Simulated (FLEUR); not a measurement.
# Magnetic state of MnSb from several starts, part 2 of 3

Wanted: the moments of MnSb and the energy of each order that was tried.

FLEUR MaX-R8.1; PBEsol; all-electron FLAPW, Dirac cores, scalar-relativistic bands.

So far, largest spin moment in the muffin-tin sphere (μB): step 2 (order 1, typed as ferro ++) 3.47.

**3. Order 2, typed as antiferro +-**

An opposed order shows whether neighbours prefer unlike signs.

inp.xml

```
<?xml version="1.0" encoding="UTF-8" standalone="no"?>
<fleurInput fleurInputVersion="0.39">
   <comment>
      MnSb
   </comment>
   <calculationSetup>
      <cutoffs Kmax="3.6" Gmax="10.8" GmaxXC="10.8" numbands="0"/>
      <scfLoop itmax="90" minDistance="0.00002" maxIterBroyd="15" imix="Anderson" alpha="0.05" precondParam="0.0" spinf="2.0" sdNocoIR="T"/>
      <coreElectrons ctail="T" frcor="F" kcrel="1" coretail_lmax="0"/>
      <xcFunctional name="PBEs" relativisticCorrections="F"/>
      <magnetism jspins="2"/>
      <soc l_soc="F" theta="0.0" phi="0.0" spav="F"/>
      <expertModes spex="0" secvar="F"/>
      <geometryOptimization l_f="F" forcealpha="1.0" forcemix="BFGS" epsdisp="0.00001" epsforce="0.00001"/>
      <ldaU l_linMix="F" mixParam="0.05" spinf="1.0"/>
   </calculationSetup>
   <cell>
      <bzIntegration valenceElectrons="60.0" mode="hist" fermiSmearingEnergy="0.00183747">
         <kPointListSelection listName="default-1"/>
         <xi:include xmlns:xi="http://www.w3.org/2001/XInclude" href="kpts.xml"> </xi:include>
      </bzIntegration>
      <xi:include xmlns:xi="http://www.w3.org/2001/XInclude" href="sym.xml"> </xi:include>
      <bulkLattice scale="1.0">
         <bravaisMatrix>
            <row-1>    7.8234661558817935     0.0000000000000000     0.0000000000000000</row-1>
            <row-2>   -3.9117330779408968     6.7753204366510653     0.0000000000000000</row-2>
            <row-3>    0.0000000000000000     0.0000000000000000    10.9415142614339995</row-3>
         </bravaisMatrix>
      </bulkLattice>
   </cell>
   <atomSpecies>
      <species name="Manganese 3.500" element="Mn" atomicNumber="25">
         <mtSphere radius="2.57" gridPoints="849" logIncrement="0.014"/>
         <atomicCutoffs lmax="10" lnonsphr="8"/>
         <electronConfig flipSpins="F">
            <coreConfig>(1s1/2) (2s1/2) (2p1/2) (2p3/2)</coreConfig>
            <valenceConfig>(3s1/2) (3p1/2) (3p3/2) (4s1/2) (3d3/2) (3d5/2)</valenceConfig>
            <stateOccupation state="(3d3/2)" spinUp="1.25" spinDown="0.75"/>
            <stateOccupation state="(3d5/2)" spinUp="3.0" spinDown="0.0"/>
         </electronConfig>
         <energyParameters s="4" p="4" d="3" f="4"/>
         <lo type="SCLO" l="0" n="3" eDeriv="0"/>
         <lo type="SCLO" l="1" n="3" eDeriv="0"/>
      </species>
      <species name="Manganese -3.500" element="Mn" atomicNumber="25">
         <mtSphere radius="2.57" gridPoints="849" logIncrement="0.014"/>
         <atomicCutoffs lmax="10" lnonsphr="8"/>
         <electronConfig flipSpins="F">
            <coreConfig>(1s1/2) (2s1/2) (2p1/2) (2p3/2)</coreConfig>
            <valenceConfig>(3s1/2) (3p1/2) (3p3/2) (4s1/2) (3d3/2) (3d5/2)</valenceConfig>
            <stateOccupation state="(3d3/2)" spinUp="0.75" spinDown="1.25"/>
            <stateOccupation state="(3d5/2)" spinUp="0.0" spinDown="3.0"/>
         </electronConfig>
         <energyParameters s="4" p="4" d="3" f="4"/>
         <lo type="SCLO" l="0" n="3" eDeriv="0"/>
         <lo type="SCLO" l="1" n="3" eDeriv="0"/>
      </species>
      <species name="Antimony (Sb)" element="Sb" atomicNumber="51">
         <mtSphere radius="2.57" gridPoints="849" logIncrement="0.015"/>
         <atomicCutoffs lmax="10" lnonsphr="8"/>
         <electronConfig flipSpins="F">
            <coreConfig>(1s1/2) (2s1/2) (2p1/2) (2p3/2) (3s1/2) (3p1/2) (3p3/2) (4s1/2) (3d3/2) (3d5/2) (4p1/2) (4p3/2)</coreConfig>
            <valenceConfig>(5s1/2) (4d3/2) (4d5/2) (5p1/2) (5p3/2)</valenceConfig>
            <stateOccupation state="(5p1/2)" spinUp="0.500000" spinDown="0.500000"/>
            <stateOccupation state="(5p3/2)" spinUp="1.000000" spinDown="1.000000"/>
         </electronConfig>
         <energyParameters s="5" p="5" d="5" f="4"/>
         <lo type="SCLO" l="2" n="4" eDeriv="0"/>
      </species>
   </atomSpecies>
   <atomGroups>
      <atomGroup species="Manganese 3.500">
         <relPos label="                   1">.0000000000 .0000000000 .0000000000</relPos>
         <force calculate="T" relaxXYZ="TTT"/>
      </atomGroup>
      <atomGroup species="Manganese -3.500">
         <relPos label="                   2">.0000000000 .0000000000 1.000/2.000</relPos>
         <force calculate="T" relaxXYZ="TTT"/>
      </atomGroup>
      <atomGroup species="Antimony (Sb)">
         <relPos label="                   3">1.000/3.000 -1.000/3.000 1.000/4.000</relPos>
         <relPos label="                   4">-1.000/3.000 1.000/3.000 -1.000/4.000</relPos>
         <force calculate="T" relaxXYZ="TTT"/>
      </atomGroup>
   </atomGroups>
   <output dos="F" band="F" slice="F">
      <bandDOS minEnergy="-.5*Htr" maxEnergy="0.5*Htr" sigma="0.015" storeEVData="T"/>
      <plotting iplot="0" polar="F">
         <plot TwoD="T" vec1="  1.0  0.0  0.0" vec2="  0.0  1.0  0.0" vec3="  0.0  0.0  1.0" zero="  0.0  0.0  0.0" file="plot"/>
      </plotting>
      <moessbauerParams electricFieldGradient="F" isomerShift="T" coreHyperfine="T" valenceHyperfine="T"/>
   </output>
</fleurInput>
```

crystal.txt

```
MnSb
&input film=F cartesian=F /
4.14000000002  0.00000000000  0.00000000000
-2.07000000001  3.58534517169  0.00000000000
0.00000000000  0.00000000000  5.79000000000
1.8897261246
1.0 1.0 1.0

4
25 0.00000000000  0.00000000000  0.00000000000 : 3.500
25 0.00000000000  0.00000000000  0.50000000000 : -3.500
51 0.33333333333  0.66666666667  0.25000000000
51 0.66666666667  0.33333333333  0.75000000000

&kpt div1=8 div2=8 div3=8 gamma=T /
```

The run is started by

```
> OMP_NUM_THREADS=1 inpgen -f crystal.txt > inpgen.log  # inp.xml is then edited as shown
> OMP_NUM_THREADS=1 mpirun -n 4 fleur_MPI > fleur.log
```

The program printed:

```text
[banner, memory and clock lines left out]
Welcome to FLEUR        (www.flapw.de)
      MaX-Release 8.1          (www.max-centre.eu)

 ========== k-point set info ==========
 Selected k-point list: default-1
 k-point list type: mesh
 0 x 0 x 0
 Number of k points: 68

 ------------Calculation Setup---------------------------
 Number of PE/node        :            4
 Number of OMP-threads    :            1
 k-points in parallel     :            4
 pe's per k-point         :            1
 No of k-point loops      :           17
 Eigenvalue solver        :       lapack
 Number of basis functions:          510
 Approximate size of matrices (H+S) per k-point:         0.004 GB
 [... lines of the core solver left out ...]
 Iteration:     1   Distance:       8.56020206 me/bohr^3
 [... lines of the core solver left out ...]
 Iteration:     2   Distance:       5.96914255 me/bohr^3
 [... lines of the core solver left out ...]
 Iteration:     3   Distance:       4.14890724 me/bohr^3
 [... lines of the core solver left out ...]
 Iteration:     4   Distance:       2.56485833 me/bohr^3
 [... lines of the core solver left out ...]
 Iteration:     5   Distance:       1.84278155 me/bohr^3
 [... lines of the core solver left out ...]
 Iteration:     6   Distance:       0.69049114 me/bohr^3
 [... lines of the core solver left out ...]
 Iteration:     7   Distance:       0.45019916 me/bohr^3
 [... lines of the core solver left out ...]
[... rest left out ...]

--- out.xml (last complete iteration) ---
<iteration numberForCurrentRun="   21" overallNumber="   21">
         [... left out ...]
         <bandgap value="-0.0000000020" units="eV"/>
         <sumValenceSingleParticleEnergies value="-40.3843057934" units="Htr"/>
         <FermiEnergy value="0.2781273569" units="Htr"/>
         <valenceDensity>
            <mtCharges spin="1">
               <mtCharge atomType="1" total="8.7639472" s="1.2214582" p="3.2285928" d="4.3013693" f="0.0103787"/>
               <mtCharge atomType="2" total="5.3486015" s="1.1709223" p="3.1775515" d="0.9863401" f="0.0109396"/>
               <mtCharge atomType="3" total="6.4921352" s="0.6599906" p="0.8094850" d="5.0109988" f="0.0092502"/>
            </mtCharges>
            <mtCharges spin="2">
               <mtCharge atomType="1" total="5.3486016" s="1.1709223" p="3.1775515" d="0.9863401" f="0.0109396"/>
               <mtCharge atomType="2" total="8.7639472" s="1.2214582" p="3.2285928" d="4.3013693" f="0.0103787"/>
               <mtCharge atomType="3" total="6.4921352" s="0.6599906" p="0.8094850" d="5.0109988" f="0.0092502"/>
            </mtCharges>
            <spinDependentCharge spin="1" total="30.0000000" interstitial="2.9031809" mtSpheres="27.0968191"/>
            <spinDependentCharge spin="2" total="30.0000000" interstitial="2.9031809" mtSpheres="27.0968191"/>
            <totalCharge value="60.0000000000"/>
         </valenceDensity>
         [... left out ...]
         <magneticMomentsInMTSpheres units="muBohr">
            <globalMagMoment atomType="1" vec="0.00000   0.00000   3.41536"/>
            <localMagMoment atomType="1" vec="0.00000   0.00000   3.41536"/>
            <globalMagMoment atomType="2" vec="0.00000   0.00000  -3.41536"/>
            <localMagMoment atomType="2" vec="0.00000   0.00000  -3.41536"/>
            <globalMagMoment atomType="3" vec="0.00000   0.00000   0.00000"/>
            <localMagMoment atomType="3" vec="0.00000   0.00000   0.00000"/>
         </magneticMomentsInMTSpheres>
         [... left out ...]
         <totalEnergy value="   -15276.7494401788" units="Htr">
            <sumOfEigenvalues value="    -9189.6126375168">
               <coreElectrons value="-9149.2283317234"/>
               <valenceElectrons value="-40.3843057934"/>
            </sumOfEigenvalues>
            <densityCoulombPotentialIntegral value="-24634.0823343490"/>
            <densityEffectivePotentialIntegral value="-25209.7273149583"/>
            <chargeDenXCDenIntegral value="-438.2249233299"/>
            <FockExchangeEnergyValence value="0.0000000000"/>
            <FockExchangeEnergyCore value="0.0000000000"/>
         [... left out ...]
            <tkbTimesEntropy value="0.0012093655"/>
            <freeEnergy value="-15276.7506495442"/>
            <extrapolationTo0K value="-15276.7500448615"/>
         </totalEnergy>
         <densityConvergence units="me/bohr^3">
            <chargeDensity spin="1" distance="0.0000087621"/>
            <chargeDensity spin="2" distance="0.0000088119"/>
            <overallChargeDensity distance="0.0000132824"/>
            <spinDensity distance="0.0000115077"/>
         </densityConvergence>
      </iteration>
```

The job ended after 80 s (4 MPI ranks of Intel Xeon Platinum 8488C (Sapphire Rapids), shared host; peak memory 0.4 GiB; 5.3 min of CPU time).

Spin moment in the muffin-tin sphere by atom:

```csv
atom,spin moment in the muffin-tin sphere (μB)
Mn1,3.42
Mn2,-3.42
Sb3,0.00
Sb4,0.00
```

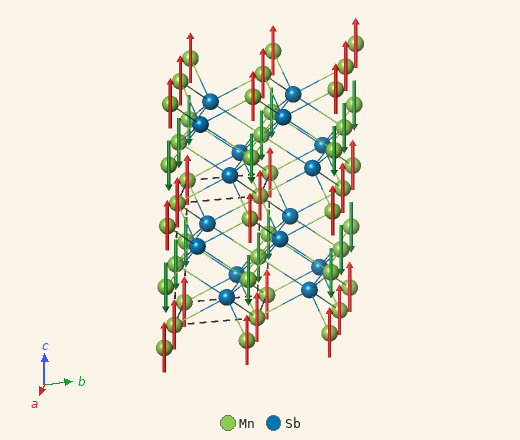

Spin moment in the muffin-tin sphere as arrows, the longest 3.42 μB. Up and down stand for the sign. Arrows give size and sign along the axis of quantisation, drawn up and down the page. The two directions have two colours. Bonds to atoms that aren't drawn are left out. 2×2×2 cells are drawn. Some periodic images of atoms are drawn too.

This step gave:

| Item | Value |
| --- | --- |
| free energy | -415701.5625 eV |
| magnetization | 0 μB |
| final state | antiferromagnetic |

It lies 112 meV a seeded atom over the first start, and its largest moment is 3.42 μB against 3.47 μB.

**4. Order 3, typed as no spin polarisation**

Without spin polarisation no moment can form, so the difference from the other runs is what forming moments gains.

inp.xml, as its differences from that of step 3:

```diff
@@ -10,3 +10,3 @@
       <xcFunctional name="PBEs" relativisticCorrections="F"/>
-      <magnetism jspins="2"/>
+      <magnetism jspins="1"/>
       <soc l_soc="F" theta="0.0" phi="0.0" spav="F"/>
@@ -31,3 +31,3 @@
    <atomSpecies>
-      <species name="Manganese 3.500" element="Mn" atomicNumber="25">
+      <species name="Manganese (Mn)" element="Mn" atomicNumber="25">
          <mtSphere radius="2.57" gridPoints="849" logIncrement="0.014"/>
@@ -37,17 +37,4 @@
             <valenceConfig>(3s1/2) (3p1/2) (3p3/2) (4s1/2) (3d3/2) (3d5/2)</valenceConfig>
-            <stateOccupation state="(3d3/2)" spinUp="1.25" spinDown="0.75"/>
-            <stateOccupation state="(3d5/2)" spinUp="3.0" spinDown="0.0"/>
-         </electronConfig>
-         <energyParameters s="4" p="4" d="3" f="4"/>
-         <lo type="SCLO" l="0" n="3" eDeriv="0"/>
-         <lo type="SCLO" l="1" n="3" eDeriv="0"/>
-      </species>
-      <species name="Manganese -3.500" element="Mn" atomicNumber="25">
-         <mtSphere radius="2.57" gridPoints="849" logIncrement="0.014"/>
-         <atomicCutoffs lmax="10" lnonsphr="8"/>
-         <electronConfig flipSpins="F">
-            <coreConfig>(1s1/2) (2s1/2) (2p1/2) (2p3/2)</coreConfig>
-            <valenceConfig>(3s1/2) (3p1/2) (3p3/2) (4s1/2) (3d3/2) (3d5/2)</valenceConfig>
-            <stateOccupation state="(3d3/2)" spinUp="0.75" spinDown="1.25"/>
-            <stateOccupation state="(3d5/2)" spinUp="0.0" spinDown="3.0"/>
+            <stateOccupation state="(3d3/2)" spinUp="1.000000" spinDown="1.000000"/>
+            <stateOccupation state="(3d5/2)" spinUp="1.500000" spinDown="1.500000"/>
          </electronConfig>
@@ -71,7 +58,4 @@
    <atomGroups>
-      <atomGroup species="Manganese 3.500">
+      <atomGroup species="Manganese (Mn)">
          <relPos label="                   1">.0000000000 .0000000000 .0000000000</relPos>
-         <force calculate="T" relaxXYZ="TTT"/>
-      </atomGroup>
-      <atomGroup species="Manganese -3.500">
          <relPos label="                   2">.0000000000 .0000000000 1.000/2.000</relPos>
```

crystal.txt, as its differences from that of step 3:

```diff
@@ -9,4 +9,4 @@
 4
-25 0.00000000000  0.00000000000  0.00000000000 : 3.500
-25 0.00000000000  0.00000000000  0.50000000000 : -3.500
+25 0.00000000000  0.00000000000  0.00000000000
+25 0.00000000000  0.00000000000  0.50000000000
 51 0.33333333333  0.66666666667  0.25000000000
```

The program printed:

```text
[banner, memory and clock lines left out]
Welcome to FLEUR        (www.flapw.de)
      MaX-Release 8.1          (www.max-centre.eu)

 ========== k-point set info ==========
 Selected k-point list: default-1
 k-point list type: mesh
 0 x 0 x 0
 Number of k points: 52

 [... set-up left out ...]
 Iteration:     1   Distance:       0.00000000 me/bohr^3

 ********************************************************************
 Run finished successfully
 Stop message:
   all done
 ********************************************************************
```

Elapsed: 4.2 s, on 4 MPI ranks; peak memory 0.22 GiB.

The run ended without a usable result.

**5. Ranking**

Free energies are divided by the number of seeded atoms.

Orders:

```csv
start,final state,typed order kept,energy over the lowest (meV a seeded atom),largest sphere moment (μB),net moment (μB a primitive cell),mesh matched,CPU time (s)
ferro ++,"ferromagnetic, with opposed induced moments",yes,0,3.469,6.683,yes,233.3
antiferro +-,antiferromagnetic,yes,111.7,3.415,0,yes,315.8
```

[end of part 2 of 3]

[Logs and program files are shortened in this print: banners, set-up blocks, solver, clock and traceback lines can be left out without a mark of their own.]

[Logs are printed without paths, hosts, clocks, repeated set-up lines and the standing remarks that a program may print on its own settings, such as how far it seeks lower states.]

[Hosts, paths, dates, database ids (printed as entryN), source tags and the programs' standing remarks are cut or masked in the printed files.]

[Where a cell is said to come from a database of computed structures, the database is the Materials Project.]
